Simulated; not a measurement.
Run report: EuCd$_{2}$P$_{2}$, geometry relaxation

EuCd$_{2}$P$_{2}$ (P-3m1, 5 atoms in the cell), computed with DFT PBE+U, scalar-relativistic, plane waves, PAW, Ueff = 6 eV on Eu f, spin-polarised.

The structure derives from a Materials Project entry. Figures and captions count atoms from 1; the log counts them from 0 in places.

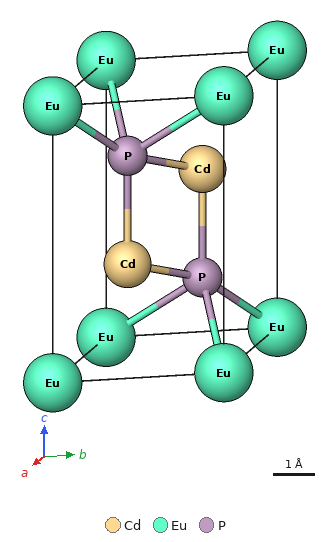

The input geometry (ball-and-stick view of the cell of the calculation, seen slightly off an axis). An atom can appear more than once, as a periodic image. Near neighbours in the periodic cell (some may lie outside the picture): Cd has 4 P at 2.64 to 2.79 Å; Eu has 6 P at 3.06 Å; P has 4 Cd at 2.64 to 2.79 Å and 3 Eu at 3.06 Å.

## Input file
```yaml
crystal:
  lattice:
    - [4.3397285508, 0.0, 0.0]
    - [-2.1698642754, 3.7583151705, 0.0]
    - [0.0, 0.0, 7.13261692]
  atoms:
    - { symbol: Cd, position: [0.6666666667, 0.3333333333, 0.36159118] }
    - { symbol: Cd, position: [0.3333333333, 0.6666666667, 0.63840882] }
    - { symbol: Eu, position: [0.0, 0.0, 0.0], spin: 7.57 }
    - { symbol: P, position: [0.6666666667, 0.3333333333, 0.75297234] }
    - { symbol: P, position: [0.3333333333, 0.6666666667, 0.24702766] }
basis:
  ecutwfc: 420
  ecutrho_ratio: 4
kpoints:
  mp_grid: { grid: [6, 6, 4] }
hamiltonian:
  xc: pbe
  hubbard: { sites: [{ species: Eu, l: f, u_eff: 6.0 }] }
scf:
  occupations: { method: gaussian, width: 0.05 }
  lower_state_search: "off"
output:
  forces: true
  stress: true
  eigenvalues: true
  populations: true
magnetization:
  spin_polarized: true
relax:
  f_tol: 0.04
  max_steps: 40
  cell: { stress_tol: 0.4, fix: [volume] }
checkpoint:
  read: start.run
  write: ck
  compress: false
  write_wavefunctions: false
  write_every: 100000
```

Machine: 4 threads of Arm Neoverse V2, 24 GiB of memory available, shared host.

Launch command:
```bash
dft run input.yaml --threads 4 --pin off --max-ram 7168MiB --backend cpu --events-out ev --progress --plain --runs-dir out
```

## Log
```
Warning: checkpoint.read: spin seed differs: saved 4f9df351fb1f…, current 2e215ddbae46…; the loaded state replaces the seed-built initial guess (but the starting_ns of a DFT+U solve that opens without the state's occupation matrices), so the run may converge into the producing seed's basin, or, where the symmetry group that follows from this deck's starting moments and starting_ns does not hold the saved magnetisation, lose that magnetisation at its first build. Where atoms have moved since the state was saved, this difference can also decide whether moments are moved with them. A self-consistent run of this deck without the state starts from its starting moments and, under a DFT+U term, its starting_ns
Cd: projections on atomic orbitals take those of the free atom [Ar 3d10] 4s2 4p6 4d10 5s2, of charge +0.00 (hamiltonian.pseudopotentials.projection_atoms); the dataset's partial waves leave at most 1.3e-5 of an orbital's norm unspanned inside its sphere
Eu: projections on atomic orbitals take those of the free atom [Kr 4d10] 4f7 5s2 5p6 5d0 6s2, of charge +0.00 (hamiltonian.pseudopotentials.projection_atoms); the dataset's partial waves leave at most 1.0e-3 of an orbital's norm unspanned inside its sphere
P: projections on atomic orbitals take those of the free atom [Ne] 3s2 3p3, of charge +0.00 (hamiltonian.pseudopotentials.projection_atoms); the dataset's partial waves leave at most 1.0e-7 of an orbital's norm unspanned inside its sphere
Engine: dft, aarch64-unknown-linux-gnu
Pseudopotentials: kind: paw
Pseudopotential: Cd, paw, valence charge 20, recommended cutoff 420 eV (normal), Cd.paw
Pseudopotential: Eu, paw, valence charge 17, recommended cutoff 420 eV (normal), Eu.paw
Pseudopotential: P, paw, valence charge 5, recommended cutoff 420 eV (normal), P.paw
Functional definition: PBE
  parameter kappa = 0.804
  parameter beta = 0.06672455060314922
  exchange = pbe_x(kappa = kappa, mu = beta*pi^2/3)
  correlation = pbe_c(beta = beta)
Crystal: 5 atoms, lattice volume = 116.333 Å³
Basis set: ecut = 420 eV, 2273 PW (Γ), exchange–correlation on 60×60×96 points (8 copies of the dense FFT grid, shifted against one another)
Bands: 45, of which v1, the nominal top of the filled ones, is band 34 counted from 1 (33 counted from 0)
Symmetry: 12 space group operations
Space group: P-3m1 (ITA 164), of the structure as read, at distance tolerance 4.9e-5 Å
Magnetic group: BNS 164.85 (UNI 1315), of the structure as read, at distance tolerance 4.9e-5 Å
k-points: 24 of 144
Non-local potential: Cd, projectors of the file, l = 0: 3, l = 1: 2, l = 2: 2, l = 3: 1
Non-local potential: Eu, projectors of the file, l = 0: 3, l = 1: 2, l = 2: 2, l = 3: 3
Non-local potential: P, projectors of the file, l = 0: 2, l = 1: 2, l = 2: 2
PAW form: soft (Blöchl's): semilocal exchange-correlation on the pseudo side does not see the compensation charge
PAW one-centre angular grid: Cd, 590 points (default); XC on 64 Gauss nodes
PAW one-centre angular grid: Eu, 590 points (default); XC on 64 Gauss nodes
PAW one-centre angular grid: P, 110 points (default); XC on 64 Gauss nodes
Initial density: read from a saved state, or passed on in memory by an earlier SCF of this step, an earlier step, the calling program or the single point that the run made first
Stability of the state it starts from, as read at its close in the collinear treatment: not read negative (Ritz values of 1 − χ₀K, real part plus size of imaginary part, from 0.99 to 1.5, by its mixing steps under the symmetry group of the SCF that read it); nothing settles its magnetic order
Starting moments: Σ|m| = 7.57 μB on 1 of 5 sites; this step starts from the density that it was given
Initial wavefunctions: pseudopotential atomic-orbital guess
Functional: x = pbe(κ = 0.804, μ = 0.2195149727645171), c = pbe(β = 0.06672455060314922)
iter 1 solved again at ethr=2.12e-7 eV; its pass at ethr=3.10e-3 eV (dr2=1.42e-4 eV) is discarded
SCF iter   1: F=—  HF=-26789.646006 eV  |F-HF|=—  |Δ(HF+E_count)|=         —  Δρ=1.40e-6 (↑1.40e-6 ↓1.30e-6)  dr2=1.27e-8  dr2_m=9.33e-11  M=7.000 μB ∫|m|=7.165 μB  β_m=0.30  ethr=2.12e-7  ⟨swp⟩=4.3  Hψ=15801  notcnv=0
eigensolver tolerance schedule: the retry pair's looser diagonalisation over-reported the residual by 11170.53 of it (diagonalisation noise at 3.25 of the residual, at the tolerance the schedule requests for it); recorded, not acted on — ethr = c·dr2/N_el stays at c = 1.0e-1
preconditioner: auto → Resta (q_TF=auto, 2.489 Å⁻¹)  ε∞=4.8  [insulator: Δε(μ)=0.436 eV  Ē_g=12.306 eV  σ=0.050 eV  W_gap=1.00  n_scr=34 (ndim 8)  ℏωp=24.1 eV  f_vac=0.027  D(μ)=0.00/eV (n_scr^D=0)  ε∞_Penn≈4.8]
spin=Collinear: Resta preconditioning applied to the charge; magnetization (m = ρ↑ − ρ↓) channel mixes plain (no charge-response kernel on spin).
SCF iter   2: F=—  HF=-26789.646005 eV  |F-HF|=—  |Δ(HF+E_count)|=   9.34e-7  Δρ=1.01e-6 (↑1.01e-6 ↓9.84e-7)  dr2=6.97e-9  dr2_m=8.84e-11  M=7.000 μB ∫|m|=7.165 μB  β_m=0.64  ethr=1.90e-11  ⟨swp⟩=10.5  Hψ=11300  notcnv=0
SCF iter   3: F=-26789.646005 eV  HF=-26789.646005 eV  |F-HF|=1.86e-9  |Δ(HF+E_count)|=   8.96e-9  Δρ=6.49e-7 (↑6.49e-7 ↓5.42e-7)  dr2=2.58e-9  dr2_m=3.84e-11  M=7.000 μB ∫|m|=7.165 μB  ethr=1.04e-11  ⟨swp⟩=1.6  Hψ=5776  notcnv=0
SCF 1 converged in 3 iterations: F = -26789.646005 eV  dr2 = 2.58e-9
  greatest PAW one-centre occupation: 1.000 electrons in one spin orbital (limit 2), on the Cd atom at site 1 (counted from 0), in its partial waves of l = 0
relax step   1: F+E_penalty+E_count = -26789.64600465 eV  Δ(F+E_penalty+E_count) = +0.000e0 eV  max|allowed force component| = 2.604e-2 eV/Å  Δτ_max = 0.0000 Å  P = +1.280 GPa  Ω = 116.333 Å³  fix = [volume]  reactions: volume +1.280 GPa  (3 SCF iters, dr2 threshold 1.00e-7 eV, accepted)
Initial density: handed on by an earlier stage of this run
Initial wavefunctions: pseudopotential atomic-orbital guess (no wavefunctions were taken with the density)
iter 1 solved again at ethr=2.12e-7 eV; its pass at ethr=3.10e-3 eV (dr2=1.42e-4 eV) is discarded
SCF iter   1: F=—  HF=-26789.646006 eV  |F-HF|=—  |Δ(HF+E_count)|=         —  Δρ=9.50e-7 (↑9.50e-7 ↓8.85e-7)  dr2=4.94e-9  dr2_m=1.44e-10  M=7.000 μB ∫|m|=7.165 μB  β_m=0.30  ethr=2.12e-7  ⟨swp⟩=4.3  Hψ=15801  notcnv=0
eigensolver tolerance schedule: the retry pair's looser diagonalisation over-reported the residual by 28782.78 of it (diagonalisation noise at an unbounded share of the residual, at the tolerance the schedule requests for it); recorded, not acted on — ethr = c·dr2/N_el stays at c = 1.0e-1
spin=Collinear: Resta preconditioning applied to the charge; magnetization (m = ρ↑ − ρ↓) channel mixes plain (no charge-response kernel on spin).
SCF iter   2: F=—  HF=-26789.646005 eV  |F-HF|=—  |Δ(HF+E_count)|=   1.17e-6  Δρ=3.90e-7 (↑3.90e-7 ↓3.62e-7)  dr2=1.34e-9  dr2_m=3.90e-12  M=7.000 μB ∫|m|=7.165 μB  β_m=0.35  ethr=4.78e-12  ⟨swp⟩=7.7  Hψ=13659  notcnv=0
SCF iter   3: F=-26789.646005 eV  HF=-26789.646005 eV  |F-HF|=1.18e-9  |Δ(HF+E_count)|=  8.19e-10  Δρ=2.96e-7 (↑2.96e-7 ↓2.85e-7)  dr2=8.22e-10  dr2_m=1.37e-12  M=7.000 μB ∫|m|=7.165 μB  ethr=2.00e-12  ⟨swp⟩=2.0  Hψ=5252  notcnv=0
SCF 2 converged in 3 iterations: F = -26789.646005 eV  dr2 = 8.22e-10
relax step   2: F+E_penalty+E_count = -26789.64600465 eV  Δ(F+E_penalty+E_count) = -8.949e-10 eV  max|allowed force component| = 2.604e-2 eV/Å  Δτ_max = 0.0000 Å  P = +1.280 GPa  Ω = 116.333 Å³  fix = [volume]  reactions: volume +1.280 GPa  stress off target by 4.28e-2 GPa on what of the cell is left free  SCF on the basis re-selected at this cell (its energy is not comparable with the rows above)  (3 SCF iters)
```

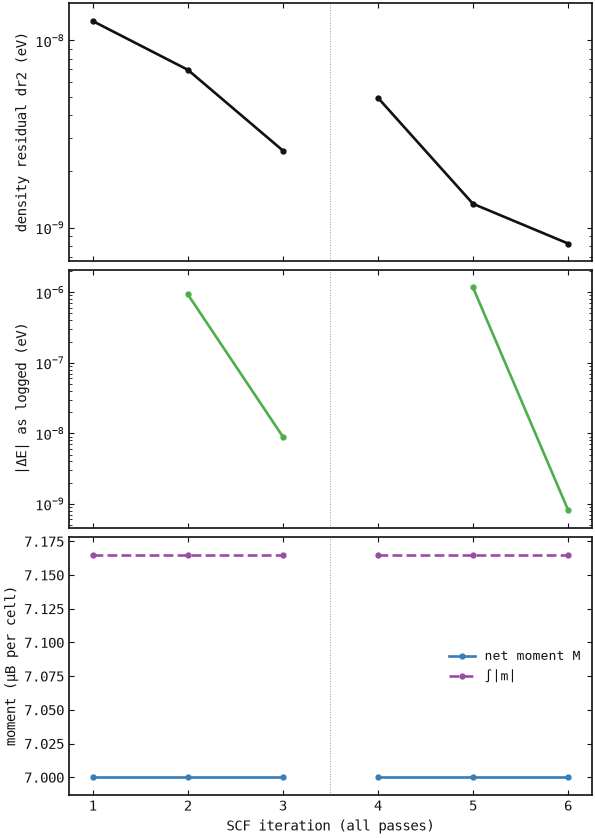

Convergence of the self-consistent field: density residual dr2, size of the energy change and magnetic moment against the SCF iteration. The dotted lines part the SCF passes of the relaxation: geometry steps, rejected trials and re-solves on a re-selected basis. The passes take 3 and 3 iterations. The net moment stays at 7.0 μB per cell.

```
basis re-selected at this cell: Δ(F+E_penalty+E_count) = -8.949e-10 eV, ΔP = -0.000 GPa vs the last step (what re-selecting the basis moved, of the pressure what is left beyond the Pulay correction that the steps carried, after the strain that the cell walked since its last selection, with what the two solves' SCF thresholds leave and, on support functions, any second-order correction that the steps lacked; it is no measure of the basis error at this ecutwfc). This SCF's stress stands 4.28e-2 GPa from its target on what of the cell is left free (relax.cell.stress_tol is 4.00e-1 GPa) and its largest allowed force component is 2.60e-2 eV/Å (relax.f_tol is 4.00e-2 eV/Å): within both
SCF converged after 3 iterations
Magnetization: 7.0000 μB (37.0000 up, 30.0000 down)
Absolute magnetization: 7.1668 μB (∫|ρ↑−ρ↓|, with the PAW one-centre terms)
Spin contamination: 0.0114 ħ² per cell (⟨S²⟩ above its minimum at these occupations)
Per-site moments (μB) at R_I (Å): [(-0.003355060989049835, 1.0871125821698497), (-0.0033550609890500628, 1.08711258216985), (6.879451004338063, 1.2635049864172103), (-0.027424511606122495, 1.08711258216985), (-0.027424511606122557, 1.0871125821698497)]
Free energy (F): -26789.646005 eV
Harris-Foulkes:  -26789.646005 eV  (|F-HF|=1.18e-9)
Internal energy: -26789.646005 eV  (E = F + TS)
E sigma→0 (E₀):  -26789.646005 eV
Fermi energy:    11.109172 eV
--- Per-component energies (eV) ---
  E_band       = -896.426195
  E_kinetic    = 1500.465196
  E_local      = -9472.899250  (includes V_loc(G=0)·N_el)
  E_nonlocal   = 612.692650
  E_hartree    = 4286.146774
  E_xc         = -654.695631
  E_vxc        = -769.132679  (∫ρ·V_xc dr)
  E_hubbard    = 0.130702  (on-site DFT+U / exact-exchange correction)
  E_vhub       = -20.691999  (the Hubbard potential's part of the band-sum identity)
  E_paw        = -15694.802044  (= ΣΔE_a)
  E_vpaw       = -1319.154163  (= ΣTr[D̂ρ^β])
  E_aug_tail   = 0.000032  (compensation charges beyond the density's cutoff)
  E_ewald      = -7366.684432
  E_smearing   = -0.000000  (= −TS)
  E_closure    = -0.000000  (closes the sum)
  Σ components = -26789.646005   (vs F -26789.646005, Δ=0.00e0)
--- Forces (eV/Å), atoms counted from 1 ---
  atom   1  Cd     0.00000000     0.00000000     0.02604395
  atom   2  Cd    -0.00000000    -0.00000000    -0.02604395
  atom   3  Eu    -0.00000000    -0.00000000     0.00000000
  atom   4  P     -0.00000000     0.00000000    -0.00964769
  atom   5  P      0.00000000    -0.00000000     0.00964769
  max |Σ_I F_I| component: 1.05e-30 eV/Å
--- Stress (GPa, compression-positive) ---
        1.258734       0.000000       0.000000
        0.000000       1.258734       0.000000
        0.000000       0.000000       1.322966
  P = ⅓ Tr σ = 1.2801 GPa (12.801 kbar)
--- Band table (eV; the first three rows and the last of 48) ---
  k-point 0 ↑: bands = ["-91.9139", "-91.9129", "-52.9834", "-52.9762", "-52.9725", "-52.9725", "-52.9670", "-52.9670", "-29.4119", "-8.4018", "-8.2375", "-8.2375", "-0.3233", "0.2787", "1.7787", "1.7787", "1.8064", "1.8064", "2.1304", "2.1304", "2.2807", "2.4443", "2.4443", "2.6019", "5.8339", "8.6990", "8.8024", "8.8024", "8.9580", "9.0053", "9.0053", "9.0872", "9.2063", "9.2063", "10.8699", "10.8699", "10.8911", "11.3271", "11.6805", "12.7392", "13.0680", "13.0680", "14.2676", "14.2676", "15.4345"]
  k-point 1 ↑: bands = ["-91.9139", "-91.9129", "-52.9834", "-52.9762", "-52.9726", "-52.9726", "-52.9670", "-52.9670", "-29.4119", "-8.4025", "-8.2375", "-8.2375", "-0.2191", "0.2183", "1.7751", "1.7751", "1.8107", "1.8107", "2.1339", "2.1339", "2.2677", "2.4105", "2.4397", "2.4397", "6.2614", "8.6889", "8.7619", "8.7619", "8.9506", "9.0052", "9.0052", "9.0871", "9.3589", "9.3589", "9.8393", "10.6165", "10.6165", "11.5127", "12.2566", "13.1393", "13.1393", "13.2755", "14.4744", "14.4744", "15.6612"]
  k-point 2 ↑: bands = ["-91.9139", "-91.9129", "-52.9834", "-52.9761", "-52.9726", "-52.9726", "-52.9670", "-52.9670", "-29.4119", "-8.4032", "-8.2375", "-8.2375", "-0.0200", "0.0644", "1.7716", "1.7716", "1.8149", "1.8149", "2.1373", "2.1373", "2.1873", "2.3084", "2.4349", "2.4349", "6.7700", "8.6698", "8.7334", "8.7334", "8.9064", "9.0060", "9.0060", "9.0872", "9.1935", "9.5496", "9.5496", "10.3367", "10.3367", "11.4296", "12.5580", "13.1248", "13.1248", "14.5074", "14.8537", "15.2292", "15.2292"]
  k-point 23 ↓: bands = ["-91.9140", "-91.9140", "-52.9814", "-52.9814", "-52.9747", "-52.9695", "-52.9695", "-52.9675", "-26.2739", "-6.0747", "-6.0747", "-6.0407", "0.3324", "0.3324", "1.8811", "1.9901", "2.0316", "2.0316", "2.1100", "2.1882", "2.1882", "2.3435", "3.0090", "3.0090", "6.1533", "6.1533", "7.4946", "8.1532", "9.0118", "9.0118", "13.0961", "13.0961", "14.8102", "14.8102", "14.8199", "15.0281", "16.5842", "16.5842", "17.0905", "18.2403", "18.2403", "18.5886", "19.4677", "19.4677", "19.5663"]
Occupation matrices written to [file]
--- Relaxed structure (1 steps of the walk, 1 accepted, 1 SCFs on fresh bases) ---
  F+E_penalty+E_count = -26789.64600465 eV   max|allowed force component| = 2.604e-2 eV/Å   (the final SCF, on the basis selected at the relaxed cell)
  cell:  # Å, volume = 116.3335 Å³
    - [4.33972855078763, 0.0, 0.0]
    - [-2.169864275393815, 3.7583151705107136, 0.0]
    - [0.0, 0.0, 7.13261692]
  atoms:
    - { symbol: Cd, position: [0.6666666666666666, 0.3333333333333333, 0.36159118000000007] }
    - { symbol: Cd, position: [0.3333333333333333, 0.6666666666666666, 0.63840882] }
    - { symbol: Eu, position: [0.0, 0.0, 0.0] }
    - { symbol: P, position: [0.6666666666666666, 0.3333333333333333, 0.7529723400000001] }
    - { symbol: P, position: [0.3333333333333333, 0.6666666666666666, 0.24702766000000004] }
--- Löwdin populations: 5 sites ---
  site symbol       q [e]    m [muB]
     0     Cd     18.7616    -0.0034
     1     Cd     18.7616    -0.0034
     2     Eu     17.0755     7.0883
     3      P      5.9685    -0.0441
     4      P      5.9685    -0.0441
  spilling = 0.006928 (of n_electrons = 67.000000)
```

## File populations.tsv
```
# site	symbol	l	j	q_up	q_dn
# orbitals = lowdin
# n_electrons = 67.000000
# spilling = 0.006928
# projection_atom_Cd: [Ar 3d10] 4s2 4p6 4d10 5s2
# projection_atom_Eu: [Kr 4d10] 4f7 5s2 5p6 5d0 6s2
# projection_atom_P: [Ne] 3s2 3p3
0	Cd	0_4S	-	0.995976	0.995908
0	Cd	0_5S	-	0.405983	0.408897
0	Cd	1_4P	-	2.998589	2.998560
0	Cd	2_4D	-	4.978554	4.979147
1	Cd	0_4S	-	0.995976	0.995908
1	Cd	0_5S	-	0.405983	0.408897
1	Cd	1_4P	-	2.998589	2.998560
1	Cd	2_4D	-	4.978554	4.979147
2	Eu	0_5S	-	0.984820	0.987722
2	Eu	0_6S	-	0.224463	0.205783
2	Eu	1_5P	-	2.993775	2.988579
2	Eu	2_5D	-	0.905839	0.792828
2	Eu	3_4F	-	6.973047	0.018684
3	P	0_3S	-	0.804366	0.808741
3	P	1_3P	-	2.157862	2.197547
4	P	0_3S	-	0.804366	0.808741
4	P	1_3P	-	2.157862	2.197547
```

## Trajectory as extended XYZ (Å, eV, eV/Å), 2 frames, from step=1 to step=2
```
5
Lattice="4.3397 0.0000 0.0000 -2.1699 3.7583 0.0000 0.0000 0.0000 7.1326" Properties=species:S:1:pos:R:3:forces:R:3 step=1 energy=-26789.64600 pressure_GPa=1.28
Cd    2.1699    1.2528    2.5791    0.0000   0.0000   0.0260
Cd    0.0000    2.5055    4.5535    0.0000   0.0000  -0.0260
Eu    0.0000    0.0000    0.0000    0.0000   0.0000   0.0000
P     2.1699    1.2528    5.3707    0.0000   0.0000  -0.0097
P     0.0000    2.5055    1.7620    0.0000   0.0000   0.0097
5
Lattice="4.3397 0.0000 0.0000 -2.1699 3.7583 0.0000 0.0000 0.0000 7.1326" Properties=species:S:1:pos:R:3:forces:R:3 step=2 energy=-26789.64600 pressure_GPa=1.28
Cd    2.1699    1.2528    2.5791    0.0000   0.0000   0.0260
Cd    0.0000    2.5055    4.5535    0.0000   0.0000  -0.0260
Eu    0.0000    0.0000    0.0000    0.0000   0.0000   0.0000
P     2.1699    1.2528    5.3707    0.0000   0.0000  -0.0096
P     0.0000    2.5055    1.7620    0.0000   0.0000   0.0096
```

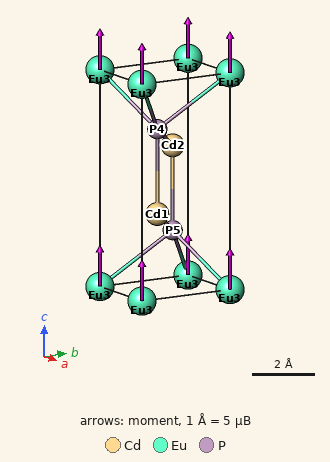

Magnetic moments of the sites as pink arrows (ball-and-stick view of the cell of the calculation, seen slightly off an axis; atoms are numbered from 1 in the order of the input); small moments hardly show. The run is collinear, so the axis drawn is arbitrary. Site moments: Eu3 (6.88 μB). They are counted near the atoms and needn't add up to the moment of the cell.

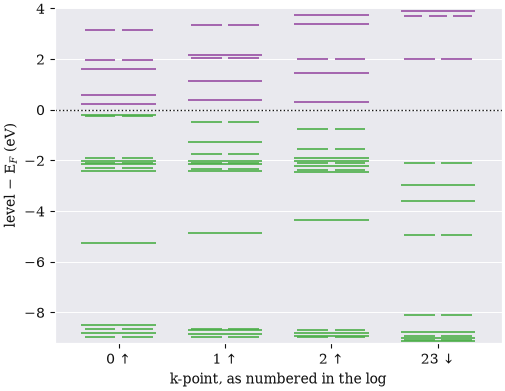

Kohn–Sham levels near the Fermi level (dotted) at the few k-points that the log prints; levels within 0.02 eV of each other stand side by side. Among these points the highest filled and lowest empty levels are 0.44 eV apart, which is the gap on the mesh.

## Results in brief

| quantity | value |
| --- | --- |
| outcome | converged |
| space group (tolerance 0.01 Å) | P-3m1 (164) |
| electrons treated | 67 |
| free energy | −26789.6460 eV |
| Fermi energy | 11.109 eV |
| gap on the k-point mesh | 0.44 eV |
| net moment of the cell | 7.00 μB |
| integrated absolute moment | 7.17 μB |
| pressure | 1.28 GPa |
| final volume | 116.33 Å³ |
| largest force (length of the vector) at the end | 0.026 eV/Å |
| final cell | a = 4.340 Å, b = 4.340 Å, c = 7.133 Å, α = 90.00°, β = 90.00°, γ = 120.00° |
| wall time | 9.3 s (CPU time 34 s) |
| peak memory | 0.67 GiB |

## Notes

DFT+U on an f shell has many self-consistent states, and spin–orbit coupling is left out here.
